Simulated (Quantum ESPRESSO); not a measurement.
**K (Im-3m): phonons against volume**

Wanted: mode Grüneisen parameters of K and a free-energy fit over volumes.

What experiment has found for this phase:
- heat capacity C_P per formula unit 29.4 J/mol/K near room temperature (given in “High-Throughput Prediction of Finite-Temperature Properties using the Quasi-Harmonic Approximation”, 2016, arXiv:1603.06924)

Program: Quantum ESPRESSO 7.5. Level of theory: DFT LDA, scalar-relativistic, plane waves, GBRV ultrasoft pseudopotentials. Results are calculated unless marked as measured.

The database entry behind the starting cell lists a temperature near 5 K, so it need not match the best structure at ambient conditions.

### Step 1. The starting structure

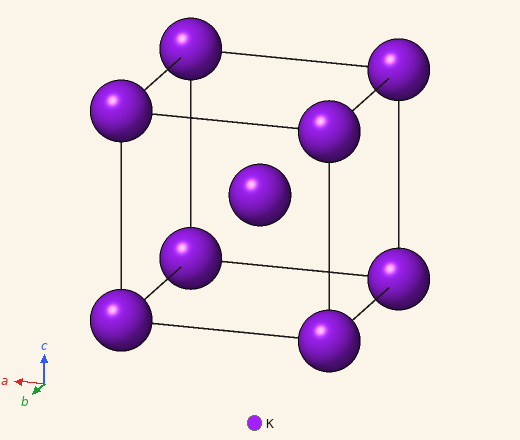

The cell as given, from a free direction (potassium purple). This picture shows the conventional cell, with its axes. Some periodic images of atoms are drawn too.

### Step 2. Probe on a coarse mesh

Before spending time, one coarse run tells the gap and the pressure of the starting cell.

probe.in

```
&CONTROL
  calculation = 'scf'
  prefix      = 'x'
  outdir      = './tmp'
  pseudo_dir  = './pseudo'
  tprnfor     = .true.
  tstress     = .true.
  verbosity   = 'high'
/
&SYSTEM
  ibrav       = 0
  nat         = 1
  ntyp        = 1
  ecutwfc     = 40.0
  ecutrho     = 240.0
  occupations = 'smearing'
  smearing    = 'gaussian'
  degauss     = 0.01
/
&ELECTRONS
  conv_thr         = 1.0d-07
  mixing_beta      = 0.7
  electron_maxstep = 100
/
ATOMIC_SPECIES
 K      39.0983  K.upf
CELL_PARAMETERS angstrom
    -2.612500000    2.612500000    2.612500000
     2.612500000   -2.612500000    2.612500000
     2.612500000    2.612500000   -2.612500000
ATOMIC_POSITIONS crystal
 K      0.000000000   0.000000000   0.000000000
K_POINTS automatic
 6 6 6 0 0 0
```

On the command line:

```console
> OMP_NUM_THREADS=1 mpirun -n 4 pw.x -nk 4 -in probe.in > probe.out
```

Log:

```text
Program PWSCF v.7.5

     This program is part of the open-source Quantum ESPRESSO suite
     for quantum simulation of materials; please cite
         "P. Giannozzi et al., J. Phys.:Condens. Matter 21 395502 (2009);
         "P. Giannozzi et al., J. Phys.:Condens. Matter 29 465901 (2017);
         "P. Giannozzi et al., J. Chem. Phys. 152 154105 (2020);
     in publications or presentations arising from this work. More details at

     Message from routine setup:
     using ibrav=0 with symmetry is DISCOURAGED, use correct ibrav instead

     G-vector sticks info
     --------------------
     sticks:   dense  smooth     PW     G-vecs:    dense   smooth      PW
     Sum        1315     875    307                30117    16415    3367

     Using Slab Decomposition

     bravais-lattice index     =            0
     lattice parameter (alat)  =       8.5510  a.u.
     unit-cell volume          =     481.3107 (a.u.)^3
     number of atoms/cell      =            1
     number of atomic types    =            1
     number of electrons       =         9.00
     number of Kohn-Sham states=            9
     kinetic-energy cutoff     =      40.0000  Ry
     charge density cutoff     =     240.0000  Ry
     scf convergence threshold =      1.0E-07
     mixing beta               =       0.7000
     number of iterations used =            8  plain     mixing
     Exchange-correlation=  SLA  PZ   NOGX NOGC
                           (   1   1   0   0   0   0   0)

     celldm(1)=   8.550978  celldm(2)=   0.000000  celldm(3)=   0.000000
     celldm(4)=   0.000000  celldm(5)=   0.000000  celldm(6)=   0.000000

     crystal axes: (cart. coord. in units of alat)
               a(1) = (  -0.577350   0.577350   0.577350 )
               a(2) = (   0.577350  -0.577350   0.577350 )
               a(3) = (   0.577350   0.577350  -0.577350 )

     reciprocal axes: (cart. coord. in units 2 pi/alat)
               b(1) = ( -0.000000  0.866025  0.866025 )
               b(2) = (  0.866025 -0.000000  0.866025 )
               b(3) = (  0.866025  0.866025  0.000000 )

     PseudoPot. # 1 for K  read from file:
     ./pseudo/K.upf
     Pseudo is Ultrasoft + core correction, Zval =  9.0
     Using radial grid of  841 points,  6 beta functions with:
                l(1) =   0
                l(2) =   0
                l(3) =   1
                l(4) =   1
                l(5) =   2
                l(6) =   2
     Q(r) pseudized with  6 coefficients,  rinner =    1.500   1.500   1.500
                                                       1.500   1.500

     atomic species   valence    mass     pseudopotential
     K                 9.00    39.09830     K ( 1.00)

     48 Sym. Ops., with inversion, found

                                    s                        frac. trans.

      isym =  1     identity

 cryst.   s( 1) = (     1          0          0      )
                  (     0          1          0      )
                  (     0          0          1      )

 cart.    s( 1) = (  1.0000000  0.0000000  0.0000000 )
                  (  0.0000000  1.0000000 -0.0000000 )
                  ( -0.0000000 -0.0000000  1.0000000 )

      isym =  2     180 deg rotation - cart. axis [0,0,1]

 cryst.   s( 2) = (     0          1          0      )
                  (     1          0          0      )
                  (    -1         -1         -1      )

 cart.    s( 2) = ( -1.0000000 -0.0000000  0.0000000 )
                  ( -0.0000000 -1.0000000 -0.0000000 )
                  (  0.0000000  0.0000000  1.0000000 )

      isym =  3     180 deg rotation - cart. axis [0,1,0]

 cryst.   s( 3) = (     0          0          1      )
                  (    -1         -1         -1      )
                  (     1          0          0      )

 cart.    s( 3) = ( -1.0000000  0.0000000 -0.0000000 )
                  ( -0.0000000  1.0000000  0.0000000 )
                  (  0.0000000 -0.0000000 -1.0000000 )

      isym =  4     180 deg rotation - cart. axis [1,0,0]

 cryst.   s( 4) = (    -1         -1         -1      )
                  (     0          0          1      )
                  (     0          1          0      )

 cart.    s( 4) = (  1.0000000 -0.0000000 -0.0000000 )
                  (  0.0000000 -1.0000000  0.0000000 )
                  ( -0.0000000  0.0000000 -1.0000000 )

      isym =  5     180 deg rotation - cart. axis [1,1,0]

 cryst.   s( 5) = (    -1          0          0      )
[...]
cart.    s( 5) = (  0.0000000  1.0000000 -0.0000000 )
[...]
isym =  6     180 deg rotation - cart. axis [1,-1,0]

 cryst.   s( 6) = (     0         -1          0      )
[...]
cart.    s( 6) = ( -0.0000000 -1.0000000 -0.0000000 )
[...]
isym =  7      90 deg rotation - cart. axis [0,0,-1]

 cryst.   s( 7) = (     1          1          1      )
[...]
cart.    s( 7) = ( -0.0000000  1.0000000  0.0000000 )
[...]
isym =  8      90 deg rotation - cart. axis [0,0,1]

 cryst.   s( 8) = (     0          0         -1      )
[...]
cart.    s( 8) = (  0.0000000 -1.0000000  0.0000000 )
[...]
isym =  9     180 deg rotation - cart. axis [1,0,1]

 cryst.   s( 9) = (    -1          0          0      )
[...]
cart.    s( 9) = (  0.0000000 -0.0000000  1.0000000 )
[...]
isym = 10     180 deg rotation - cart. axis [-1,0,1]

 cryst.   s(10) = (     0          0         -1      )
[...]
cart.    s(10) = (  0.0000000 -0.0000000 -1.0000000 )
[...]
isym = 11      90 deg rotation - cart. axis [0,1,0]

 cryst.   s(11) = (     1          1          1      )
[...]
cart.    s(11) = ( -0.0000000  0.0000000  1.0000000 )
[...]
isym = 12      90 deg rotation - cart. axis [0,-1,0]

 cryst.   s(12) = (     0         -1          0      )
[...]
cart.    s(12) = (  0.0000000  0.0000000 -1.0000000 )
[...]
isym = 13     180 deg rotation - cart. axis [0,1,1]

 cryst.   s(13) = (     1          1          1      )
[...]
cart.    s(13) = ( -1.0000000  0.0000000  0.0000000 )
[...]
isym = 14     180 deg rotation - cart. axis [0,1,-1]

 cryst.   s(14) = (    -1          0          0      )
[...]
cart.    s(14) = ( -1.0000000  0.0000000 -0.0000000 )
[...]
isym = 15      90 deg rotation - cart. axis [-1,0,0]

[...]
------------------
     ethr =  1.14E-08,  avg # of iterations =  2.0

     End of self-consistent calculation

          k = 0.0000 0.0000 0.0000 (  2093 PWs)   bands (ev):

   -30.1348 -13.7649 -13.7649 -13.7649  -0.4949   5.9118   5.9118   5.9118
     6.8585

     occupation numbers
     1.0000   1.0000   1.0000   1.0000   1.0000   0.0000   0.0000   0.0000
     0.0000

          k = 0.1443 0.1443 0.0000 (  2058 PWs)   bands (ev):

   -30.1335 -13.7841 -13.7708 -13.7642  -0.1427   5.3341   5.5514   6.1943
     6.6126

     occupation numbers
     1.0000   1.0000   1.0000   1.0000   1.0000   0.0000   0.0000   0.0000
     0.0000

          k = 0.2887 0.2887 0.0000 (  2052 PWs)   bands (ev):

   -30.1310 -13.8233 -13.7838 -13.7640   0.8460   3.8781   5.0259   6.6873
     6.9619

     occupation numbers
     1.0000   1.0000   1.0000   1.0000   1.0000   0.0000   0.0000   0.0000
     0.0000

          k =-0.4330-0.4330 0.0000 (  2058 PWs)   bands (ev):

   -30.1297 -13.8424 -13.7904 -13.7644   2.1201   2.4628   4.8167   6.5102
     7.7966

     occupation numbers
     1.0000   1.0000   1.0000   1.0000   0.0000   0.0000   0.0000   0.0000
     0.0000

          k = 0.2887 0.1443 0.1443 (  2058 PWs)   bands (ev):

   -30.1316 -13.8108 -13.7789 -13.7688   0.5299   4.5335   4.8980   6.4953
     6.5890

     occupation numbers
     1.0000   1.0000   1.0000   1.0000   1.0000   0.0000   0.0000   0.0000
     0.0000

          k = 0.4330 0.2887 0.1443 (  2063 PWs)   bands (ev):

   -30.1297 -13.8328 -13.7944 -13.7704   1.7466   3.2402   4.4139   6.3262
     6.9841

     occupation numbers
     1.0000   1.0000   1.0000   1.0000   0.4378   0.0000   0.0000   0.0000
     0.0000

          k = 0.5774 0.2887 0.2887 (  2055 PWs)   bands (ev):

   -30.1291 -13.8179 -13.8179 -13.7743   2.9519   2.9519   3.2758   6.2139
     7.0004

     occupation numbers
     1.0000   1.0000   1.0000   1.0000   0.0000   0.0000   0.0000   0.0000
     0.0000

          k = 0.2887 0.2887 0.2887 (  2058 PWs)   bands (ev):

   -30.1302 -13.8258 -13.7817 -13.7817   1.4673   3.9781   3.9782   6.0437
     7.2048

     occupation numbers
     1.0000   1.0000   1.0000   1.0000   0.9970   0.0000   0.0000   0.0000
     0.0000

          k = 0.4330 0.4330 0.2887 (  2060 PWs)   bands (ev):

[...]
occupation numbers
[...]
k = 0.0000 0.0000 0.2887 (  2070 PWs)   bands (ev):

[...]
occupation numbers
[...]
k =-0.0000-0.1443 0.4330 (  2056 PWs)   bands (ev):

[...]
occupation numbers
[...]
k =-0.8660-0.2887-0.2887 (  2056 PWs)   bands (ev):

[...]
occupation numbers
[...]
k =-0.7217-0.1443-0.2887 (  2053 PWs)   bands (ev):

   -30.1282 -13.8274 -13.8096 -13.7847   2.2912   3.4351   4.1152   5.9352
     6.3860

     occupation numbers
     1.0000   1.0000   1.0000   1.0000   0.0000   0.0000   0.0000   0.0000
     0.0000

          k =-0.0000-0.0000 0.5774 (  2058 PWs)   bands (ev):

   -30.1278 -13.8164 -13.8057 -13.8057   2.0170   3.9255   5.1457   5.1458
     5.7290

     occupation numbers
     1.0000   1.0000   1.0000   1.0000   0.0015   0.0000   0.0000   0.0000
     0.0000

          k =-0.8660-0.1443-0.1443 (  2040 PWs)   bands (ev):

   -30.1267 -13.8256 -13.8126 -13.8069   3.0285   3.2305   4.7190   5.1411
     5.9126

     occupation numbers
     1.0000   1.0000   1.0000   1.0000   0.0000   0.0000   0.0000   0.0000
     0.0000

          k =-0.8660-0.8660-0.8660 (  1974 PWs)   bands (ev):

   -30.1257 -13.8190 -13.8190 -13.8190   3.3831   5.2490   5.2490   5.2490
     7.2050

     occupation numbers
     1.0000   1.0000   1.0000   1.0000   0.0000   0.0000   0.0000   0.0000
     0.0000

     the Fermi energy is     1.7315 ev

!    total energy              =     -56.95997808 Ry
     estimated scf accuracy    <       0.00000002 Ry
     smearing contrib. (-TS)   =      -0.00124526 Ry
     internal energy E=F+TS    =     -56.95873283 Ry

     The total energy is F=E-TS. E is the sum of the following terms:
     one-electron contribution =     -37.27313492 Ry
     hartree contribution      =      18.94880275 Ry
     xc contribution           =      -8.77990267 Ry
     ewald contribution        =     -29.85449799 Ry

     convergence has been achieved in   9 iterations

     Forces acting on atoms (cartesian axes, Ry/au):

     atom    1 type  1   force =     0.00000000    0.00000000    0.00000000
     The non-local contrib.  to forces
     atom    1 type  1   force =     0.00000000    0.00000000    0.00000000
     The ionic contribution  to forces
     atom    1 type  1   force =    -0.00000000   -0.00000000   -0.00000000
     The local contribution  to forces
     atom    1 type  1   force =     0.00000000    0.00000000    0.00000000
     The core correction contribution to forces
     atom    1 type  1   force =     0.00000000    0.00000000    0.00000000
     The Hubbard contrib.    to forces
     atom    1 type  1   force =     0.00000000    0.00000000    0.00000000
     The SCF correction term to forces
     atom    1 type  1   force =     0.00000000   -0.00000000   -0.00000000

     Total force =     0.000000     Total SCF correction =     0.000000

     Computing stress (Cartesian axis) and pressure

          total   stress  (Ry/bohr**3)                   (kbar)     P=       -9.35
  -0.00006353   0.00000000   0.00000000           -9.35        0.00        0.00
   0.00000000  -0.00006353   0.00000000            0.00       -9.35        0.00
   0.00000000   0.00000000  -0.00006353            0.00        0.00       -9.35

     kinetic stress (kbar)   3699.79     -0.00     -0.00
                               -0.00   3699.79     -0.00
                               -0.00     -0.00   3699.79

     local   stress (kbar)  -3815.20      0.00     -0.00
                                0.00  -3815.20      0.00
                               -0.00      0.00  -3815.20

     nonloc. stress (kbar)   2044.66     -0.00     -0.00
                               -0.00   2044.66     -0.00
                               -0.00     -0.00   2044.66

     hartree stress (kbar)   1930.47     -0.00      0.00
                               -0.00   1930.47     -0.00
                                0.00     -0.00   1930.47

     exc-cor stress (kbar)   -700.06      0.00      0.00
                                0.00   -700.06      0.00
                                0.00      0.00   -700.06

     corecor stress (kbar)   -127.48     -0.00      0.00
                               -0.00   -127.48     -0.00
                                0.00     -0.00   -127.48

     ewald   stress (kbar)  -3041.52     -0.00      0.00
                               -0.00  -3041.52      0.00
                                0.00      0.00  -3041.52

     hubbard stress (kbar)      0.00      0.00      0.00
                                0.00      0.00      0.00
                                0.00      0.00      0.00

     DFT-D   stress (kbar)      0.00      0.00      0.00
[...]
XDM     stress (kbar)      0.00      0.00      0.00
[...]
dft-nl  stress (kbar)      0.00      0.00      0.00
                                0.00      0.00      0.00
                                0.00      0.00      0.00

     TS-vdW  stress (kbar)      0.00      0.00      0.00
                                0.00      0.00      0.00
                                0.00      0.00      0.00

     MDB     stress (kbar)      0.00      0.00      0.00
                                0.00      0.00      0.00
                                0.00      0.00      0.00

     3D-RISM stress (kbar)      0.00      0.00      0.00
                                0.00      0.00      0.00
                                0.00      0.00      0.00

     Writing all to output data dir ./tmp/x.save/ :
     XML data file, charge density, pseudopotentials, collected wavefunctions

   JOB DONE.
```

Wall time 2.5 s (4 MPI ranks of Arm Neoverse V2, shared host); 9.9 s of CPU time.

Numbers from this step:

```yaml
volume_per_atom: 71.32 Å³
pressure: -0.9350 GPa
gap_on_the_k_mesh: 0 eV
```

The start is under -0.93 GPa at this level and looks like a metal on this mesh.

(Continued in part 2 of 6.)

[Logs are printed without paths, hosts, clocks, repeated set-up lines and the standing remarks that a program may print on its own settings, such as how far it seeks lower states.]

[Hosts, paths, dates, database ids (printed as entryN), source tags and the programs' standing remarks are cut or masked in the printed files.]

[A step with changed settings may run another functional than the one named; its input shows which.]

[Pressures of single members of a volume series are the stress at the run's cutoff; with an incomplete basis they can lie off −dE/dV of the same runs, and they are not shown converged.]
